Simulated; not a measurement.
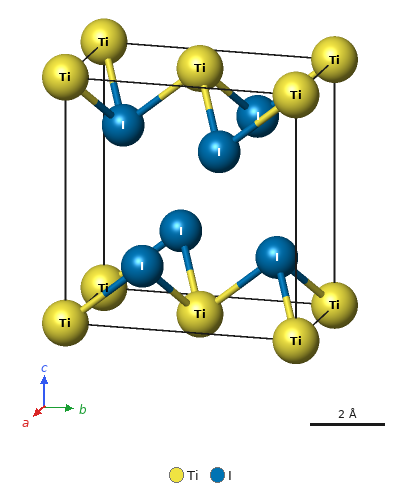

Fig. 1: The input geometry (ball-and-stick view of the cell of the calculation, seen slightly off an axis).

## Geometry relaxation of TiI2

TiI2 (P-3m1, 6 atoms in the cell), computed with DFT PBE+D3(BJ), scalar-relativistic, plane waves, PAW, no spin polarisation.

The structure derives from an entry of the Crystallography Open Database. It belongs to a series of runs on one base structure; here: 4 of 4 Br sites taken by I, cell and atoms relaxed.

Input file
```yaml
crystal:
  lattice:
    - [-1.8847291055, 3.2644465694, 0.0]
    - [-5.6541873167, -3.2644465693, 0.0]
    - [0.0, 0.0, 6.9355530546]
  atoms:
    - { symbol: Ti, position: [0.5, 0.5, 0.0] }
    - { symbol: Ti, position: [0.0, 0.0, 0.0] }
    - { symbol: I, position: [1.0, 0.3333333333, 0.25512686] }
    - { symbol: I, position: [0.5, 0.8333333333, 0.25512686] }
    - { symbol: I, position: [0.5, 0.1666666667, 0.74487314] }
    - { symbol: I, position: [1.0, 0.6666666667, 0.74487314] }
basis:
  ecutwfc: 420
kpoints:
  mp_grid: { grid: [10, 6, 6] }
hamiltonian:
  xc: pbe
  dispersion: d3bj
scf:
  occupations: { method: gaussian, width: 0.1 }
output:
  forces: true
  stress: true
  eigenvalues: true
relax:
  adjacent_minimum: "off"
  f_tol: 0.015
  max_steps: 60
  cell: { stress_tol: 0.15 }
```

Launched with:
```bash
dft run input.yaml --threads 1 --pin off --max-ram 2560MiB --backend cpu --events-out ev --progress --plain --runs-dir out
```

What the program printed
```
Engine: dft, aarch64-unknown-linux-gnu
Pseudopotentials: kind: paw
Pseudopotential: Ti, paw, valence charge 12, recommended cutoff 420 eV (normal), Ti.paw
Pseudopotential: I, paw, valence charge 17, recommended cutoff 420 eV (normal), I.paw
Functional definition: PBE
  parameter kappa = 0.804
  parameter beta = 0.06672455060314922
  exchange = pbe_x(kappa = kappa, mu = beta*pi^2/3)
  correlation = pbe_c(beta = beta)
Crystal: 6 atoms, lattice volume = 170.687 Å³
Basis set: ecut = 420 eV, 3311 PW (Γ), exchange–correlation on 54×90×96 points (8 copies of the dense FFT grid, shifted against one another)
Bands: 56, of which v1, the nominal top of the filled ones, is band 46 counted from 1 (45 counted from 0)
Symmetry: 8 space group operations
Space group: P-3m1 (ITA 164), of the structure as read, at distance tolerance 5.5e-5 Å
k-points: 120 of 360
Non-local potential: Ti, projectors of the file, l = 0: 3, l = 1: 2, l = 2: 3, l = 3: 1
Non-local potential: I, projectors of the file, l = 0: 2, l = 1: 2, l = 2: 2, l = 3: 2
PAW form: soft (Blöchl's): semilocal exchange-correlation on the pseudo side does not see the compensation charge
PAW one-centre angular grid: Ti, 590 points (default); XC on 64 Gauss nodes
PAW one-centre angular grid: I, 590 points (default); XC on 64 Gauss nodes
Initial density: superposition of atomic densities (neutral atoms: chi_scale 0, normalization atom), corrected by the library's trained network
Initial wavefunctions: pseudopotential atomic-orbital guess
Functional: x = pbe(κ = 0.804, μ = 0.2195149727645171), c = pbe(β = 0.06672455060314922)
SCF iter   1: F=—  HF=-35057.042350 eV  |F-HF|=—  |Δ(HF+E_count)|=         —  Δρ=2.36e-3  dr2=3.50e-2  ethr=1.77e-3  ⟨swp⟩=8.3  Hψ=28528  notcnv=0
preconditioner: auto → LDOS  [metal: Δε(μ)=0.005 eV  Ē_g=7.767 eV  σ=0.100 eV  W_gap=0.03  n_scr=38 (ndim 8)  ℏωp=17.1 eV  f_vac=0.038  D(μ)=6.20/eV (n_scr^D=46)  β→1.0]
SCF iter   2: F=—  HF=-35057.040202 eV  |F-HF|=—  |Δ(HF+E_count)|=   2.15e-3  Δρ=2.17e-3  dr2=1.34e-2  ethr=3.80e-5  ⟨swp⟩=2.0  Hψ=13794  notcnv=0  defer=193
SCF iter   3: F=—  HF=-35057.036626 eV  |F-HF|=—  |Δ(HF+E_count)|=   3.58e-3  Δρ=5.65e-4  dr2=1.33e-3  ethr=1.46e-5  ⟨swp⟩=2.0  Hψ=11833  notcnv=0  defer=193
SCF iter   4: F=—  HF=-35057.036428 eV  |F-HF|=—  |Δ(HF+E_count)|=   1.98e-4  Δρ=1.76e-4  dr2=7.04e-5  ethr=1.45e-6  ⟨swp⟩=3.0  Hψ=12527  notcnv=0  defer=193
SCF iter   5: F=—  HF=-35057.036382 eV  |F-HF|=—  |Δ(HF+E_count)|=   4.60e-5  Δρ=6.91e-5  dr2=8.77e-6  ethr=7.65e-8  ⟨swp⟩=2.0  Hψ=6808  notcnv=0  defer=193
SCF iter   6: F=—  HF=-35057.036382 eV  |F-HF|=—  |Δ(HF+E_count)|=   4.26e-7  Δρ=2.17e-5  dr2=9.95e-7  ethr=9.53e-9  ⟨swp⟩=2.0  Hψ=6833  notcnv=0  defer=193
SCF iter   7: F=-35057.036382 eV  HF=-35057.036382 eV  |F-HF|=7.31e-9  |Δ(HF+E_count)|=   2.17e-8  Δρ=5.68e-6  dr2=4.95e-8  ethr=1.09e-10  ⟨swp⟩=11.0  Hψ=30720  notcnv=0
SCF 1 converged in 7 iterations: F = -35057.036382 eV  dr2 = 4.95e-8
  greatest PAW one-centre occupation: 0.999 electrons in one spin orbital (limit 2), on the I atom at site 5 (counted from 0), in its partial waves of l = 2
relax step   1: F+E_penalty+E_count = -35057.03638182 eV  Δ(F+E_penalty+E_count) = +0.000e0 eV  max|allowed force component| = 2.195e-3 eV/Å  Δτ_max = 0.0000 Å  P = +0.013 GPa  Ω = 170.687 Å³  (7 SCF iters, dr2 threshold 1.00e-7 eV, accepted)
Initial density: handed on by an earlier stage of this run
Initial wavefunctions: pseudopotential atomic-orbital guess (no wavefunctions were taken with the density)
iter 1 solved again at ethr=3.85e-7 eV; its pass at ethr=3.10e-3 eV (dr2=3.54e-4 eV) is discarded
SCF iter   1: F=—  HF=-35057.036400 eV  |F-HF|=—  |Δ(HF+E_count)|=         —  Δρ=5.90e-6  dr2=6.27e-8  ethr=3.85e-7  ⟨swp⟩=3.2  Hψ=43763  notcnv=0
eigensolver tolerance schedule: the retry pair's looser diagonalisation over-reported the residual by 5644.74 of it (diagonalisation noise at 2.34 of the residual, at the tolerance the schedule requests for it); recorded, not acted on — ethr = c·dr2/N_el stays at c = 1.0e-1
preconditioner: auto → LDOS  [metal: Δε(μ)=0.012 eV  Ē_g=7.792 eV  σ=0.100 eV  W_gap=0.07  n_scr=38 (ndim 8)  ℏωp=17.1 eV  f_vac=0.041  D(μ)=6.27/eV (n_scr^D=46)  β→1.0]
SCF iter   2: F=—  HF=-35057.036382 eV  |F-HF|=—  |Δ(HF+E_count)|=   1.80e-5  Δρ=3.80e-6  dr2=4.44e-8  ethr=6.82e-11  ⟨swp⟩=3.2  Hψ=15202  notcnv=0
SCF iter   3: F=—  HF=-35057.036382 eV  |F-HF|=—  |Δ(HF+E_count)|=   6.61e-9  Δρ=1.58e-6  dr2=4.96e-9  ethr=4.83e-11  ⟨swp⟩=2.7  Hψ=11278  notcnv=0
SCF iter   4: F=—  HF=-35057.036382 eV  |F-HF|=—  |Δ(HF+E_count)|=  1.31e-10  Δρ=8.82e-7  dr2=7.46e-10  ethr=5.39e-12  ⟨swp⟩=2.1  Hψ=10118  notcnv=0
SCF iter   5: F=-35057.036382 eV  HF=-35057.036382 eV  |F-HF|=2.91e-11  |Δ(HF+E_count)|=  2.18e-10  Δρ=1.76e-7  dr2=3.07e-11  ethr=1.00e-12  ⟨swp⟩=7.6  Hψ=25101  notcnv=0
SCF 2 converged in 5 iterations: F = -35057.036382 eV  dr2 = 3.07e-11
relax step   2: F+E_penalty+E_count = -35057.03638184 eV  Δ(F+E_penalty+E_count) = -1.273e-8 eV  max|allowed force component| = 2.194e-3 eV/Å  Δτ_max = 0.0000 Å  P = +0.013 GPa  Ω = 170.687 Å³  stress off target by 6.02e-2 GPa  SCF on the basis re-selected at this cell (its energy is not comparable with the rows above)  (5 SCF iters)
```

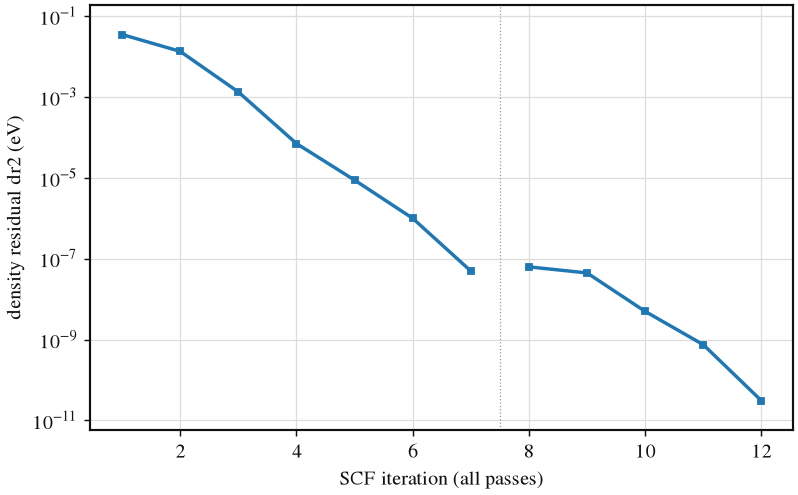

Fig. 2: Convergence of the self-consistent field: density residual dr2 against the SCF iteration. The dotted lines part the SCF passes of the relaxation: geometry steps, rejected trials and re-solves on a re-selected basis. The passes take 7 and 5 iterations.

```
basis re-selected at this cell: Δ(F+E_penalty+E_count) = -1.273e-8 eV, ΔP = +0.000 GPa vs the last step (what re-selecting the basis moved, of the pressure what is left beyond the Pulay correction that the steps carried, after the strain that the cell walked since its last selection, with what the two solves' SCF thresholds leave and, on support functions, any second-order correction that the steps lacked; it is no measure of the basis error at this ecutwfc). This SCF's stress stands 6.02e-2 GPa from its target on what of the cell is left free (relax.cell.stress_tol is 1.50e-1 GPa) and its largest allowed force component is 2.19e-3 eV/Å (relax.f_tol is 1.50e-2 eV/Å): within both
SCF converged after 5 iterations
Free energy (F): -35057.036382 eV
Harris-Foulkes:  -35057.036382 eV  (|F-HF|=2.91e-11)
Internal energy: -35057.005042 eV  (E = F + TS)
E sigma→0 (E₀):  -35057.020712 eV
Entropy (-TS):   -0.031339 eV (-5.223 meV/atom)
Fermi energy:    10.751563 eV
--- Per-component energies (eV) ---
  E_band       = -1733.689160
  E_kinetic    = 1304.300288
  E_local      = -9539.863915  (includes V_loc(G=0)·N_el)
  E_nonlocal   = -341.056441
  E_hartree    = 4807.374107
  E_xc         = -708.165056
  E_vxc        = -759.938034  (∫ρ·V_xc dr)
  E_paw        = -21363.098506  (= ΣΔE_a)
  E_vpaw       = -2011.879191  (= ΣTr[D̂ρ^β])
  E_aug_tail   = 0.000121  (compensation charges beyond the density's cutoff)
  E_ewald      = -9213.929266
  E_disp       = -2.566374  (pairwise vdW)
  E_smearing   = -0.031339  (= −TS)
  E_closure    = -0.000000  (closes the sum)
  Σ components = -35057.036382   (vs F -35057.036382, Δ=0.00e0)
--- Forces (eV/Å), atoms counted from 1 ---
  atom   1  Ti    -0.00000000     0.00000000     0.00000000
  atom   2  Ti     0.00000000     0.00000000     0.00000000
  atom   3  I      0.00219425     0.00126685     0.00182622
  atom   4  I      0.00219425     0.00126685     0.00182622
  atom   5  I     -0.00219425    -0.00126685    -0.00182622
  atom   6  I     -0.00219425    -0.00126685    -0.00182622
  max |Σ_I F_I| component: 1.73e-18 eV/Å
--- Stress (GPa, compression-positive) ---
       -0.024640      -0.025571       0.014540
       -0.025571       0.004887       0.008394
        0.014540       0.008394       0.057375
  P = ⅓ Tr σ = 0.0125 GPa (0.125 kbar)
--- Band table (eV; the first three rows and the last of 120) ---
  k-point 0: bands = ["-46.9026", "-46.8998", "-35.7561", "-35.7555", "-35.7555", "-35.7552", "-35.7551", "-35.7548", "-35.7547", "-35.7542", "-35.7514", "-35.7507", "-35.7496", "-35.7495", "-35.7432", "-35.7432", "-35.7431", "-35.7431", "-35.7428", "-35.7427", "-35.7400", "-35.7399", "-23.2630", "-23.2247", "-23.2177", "-23.2145", "-23.1440", "-23.1323", "-4.5278", "-3.7345", "-3.3194", "-3.2547", "3.9102", "4.0551", "4.8828", "6.0017", "6.3576", "7.1043", "7.3274", "7.4521", "7.4521", "7.8330", "8.8473", "8.8474", "9.8150", "10.3070", "10.6505", "10.6513", "11.5220", "11.7526", "12.1740", "12.1748", "12.3030", "12.5262", "13.7110", "14.1916"]
  k-point 1: bands = ["-46.9026", "-46.8998", "-35.7562", "-35.7554", "-35.7554", "-35.7552", "-35.7551", "-35.7548", "-35.7547", "-35.7543", "-35.7514", "-35.7508", "-35.7496", "-35.7495", "-35.7432", "-35.7432", "-35.7431", "-35.7430", "-35.7428", "-35.7427", "-35.7400", "-35.7399", "-23.2630", "-23.2247", "-23.2177", "-23.2145", "-23.1440", "-23.1323", "-4.4868", "-3.7926", "-3.3293", "-3.2432", "4.0433", "4.0934", "4.7618", "6.0500", "6.5310", "7.0283", "7.4003", "7.4192", "7.4682", "7.4682", "8.8115", "8.8116", "9.7915", "10.4588", "10.6484", "10.6492", "11.5217", "11.7552", "12.2173", "12.2181", "12.3920", "12.4481", "13.7296", "14.0662"]
  k-point 2: bands = ["-46.9026", "-46.8998", "-35.7564", "-35.7553", "-35.7553", "-35.7552", "-35.7552", "-35.7547", "-35.7546", "-35.7545", "-35.7513", "-35.7509", "-35.7496", "-35.7494", "-35.7433", "-35.7432", "-35.7431", "-35.7430", "-35.7429", "-35.7426", "-35.7400", "-35.7399", "-23.2630", "-23.2247", "-23.2177", "-23.2145", "-23.1440", "-23.1323", "-4.3758", "-3.9371", "-3.3435", "-3.2258", "4.0333", "4.5466", "4.5970", "6.1790", "6.5223", "6.8136", "6.9382", "7.5024", "7.5024", "7.5415", "8.7391", "8.7392", "9.7321", "10.6429", "10.6444", "10.6450", "11.5208", "11.7583", "12.3014", "12.3042", "12.3050", "12.6831", "13.3024", "14.0312"]
  k-point 119: bands = ["-46.8998", "-46.8998", "-35.7564", "-35.7564", "-35.7552", "-35.7552", "-35.7550", "-35.7550", "-35.7549", "-35.7549", "-35.7497", "-35.7497", "-35.7494", "-35.7494", "-35.7429", "-35.7429", "-35.7426", "-35.7426", "-35.7399", "-35.7399", "-35.7399", "-35.7399", "-23.2607", "-23.2607", "-23.2271", "-23.2271", "-23.1323", "-23.1323", "-3.3492", "-3.3492", "-3.2185", "-3.2185", "4.0382", "4.0382", "4.4431", "4.4431", "6.2500", "6.2500", "6.9043", "6.9043", "6.9395", "6.9395", "7.5918", "7.5918", "9.6947", "9.6947", "11.5202", "11.5202", "11.7604", "11.7604", "12.2309", "12.2309", "13.0004", "13.0004", "13.2385", "13.2385"]
--- Relaxed structure (1 steps of the walk, 1 accepted, 1 SCFs on fresh bases) ---
  F+E_penalty+E_count = -35057.03638184 eV   max|allowed force component| = 2.194e-3 eV/Å   (the final SCF, on the basis selected at the relaxed cell)
  cell:  # Å, volume = 170.6867 Å³
    - [-1.8847291055270294, 3.2644465693843943, 0.0]
    - [-5.65418731672703, -3.264446569253183, 0.0]
    - [0.0, 0.0, 6.9355530546]
  atoms:
    - { symbol: Ti, position: [0.5, 0.5000000000000001, 0.0] }
    - { symbol: Ti, position: [0.0, 0.0, 0.0] }
    - { symbol: I, position: [1.0, 0.33333333330000003, 0.25512686000000007] }
    - { symbol: I, position: [0.4999999999999999, 0.8333333333, 0.25512686000000007] }
    - { symbol: I, position: [0.5, 0.16666666670000002, 0.7448731400000002] }
    - { symbol: I, position: [1.0, 0.6666666667, 0.7448731400000002] }
```

Trajectory as extended XYZ (Å, eV, eV/Å), 2 frames, from step=1 to step=2
```
6
Lattice="-1.8847 3.2644 0.0000 -5.6542 -3.2644 0.0000 0.0000 0.0000 6.9356" Properties=species:S:1:pos:R:3:forces:R:3 step=1 energy=-35057.03638 pressure_GPa=0.01
Ti   -3.7695    0.0000    0.0000    0.0000   0.0000   0.0000
Ti    0.0000    0.0000    0.0000    0.0000   0.0000   0.0000
I    -3.7695    2.1763    1.7694    0.0022   0.0013   0.0018
I    -5.6542   -1.0881    1.7694    0.0022   0.0013   0.0018
I    -1.8847    1.0881    5.1661   -0.0022  -0.0013  -0.0018
I    -5.6542    1.0881    5.1661   -0.0022  -0.0013  -0.0018
6
Lattice="-1.8847 3.2644 0.0000 -5.6542 -3.2644 0.0000 0.0000 0.0000 6.9356" Properties=species:S:1:pos:R:3:forces:R:3 step=2 energy=-35057.03638 pressure_GPa=0.01
Ti   -3.7695    0.0000    0.0000    0.0000   0.0000   0.0000
Ti    0.0000    0.0000    0.0000    0.0000   0.0000   0.0000
I    -3.7695    2.1763    1.7694    0.0022   0.0013   0.0018
I    -5.6542   -1.0881    1.7694    0.0022   0.0013   0.0018
I    -1.8847    1.0881    5.1661   -0.0022  -0.0013  -0.0018
I    -5.6542    1.0881    5.1661   -0.0022  -0.0013  -0.0018
```

Summary

```json
{"quantity": "outcome", "value": "converged"}
{"quantity": "space group (tolerance 0.01 Å)", "value": "P-3m1 (164)"}
{"quantity": "electrons treated", "value": "92"}
{"quantity": "free energy", "value": "−35057.0364 eV"}
{"quantity": "Fermi energy", "value": "10.752 eV"}
{"quantity": "gap on the k-point mesh", "value": "none (metallic)"}
{"quantity": "pressure", "value": "0.01 GPa"}
{"quantity": "final volume", "value": "170.69 Å³"}
{"quantity": "largest force (length of the vector) at the end", "value": "0.003 eV/Å"}
{"quantity": "final cell", "value": "a = 3.769 Å, b = 6.529 Å, c = 6.936 Å, α = 90.00°, β = 90.00°, γ = 90.00°"}
{"quantity": "hardware", "value": "1 thread of Arm Neoverse V2, 24 GiB of memory available, shared host"}
{"quantity": "wall time", "value": "2.1 min"}
{"quantity": "peak memory", "value": "0.94 GiB"}
```
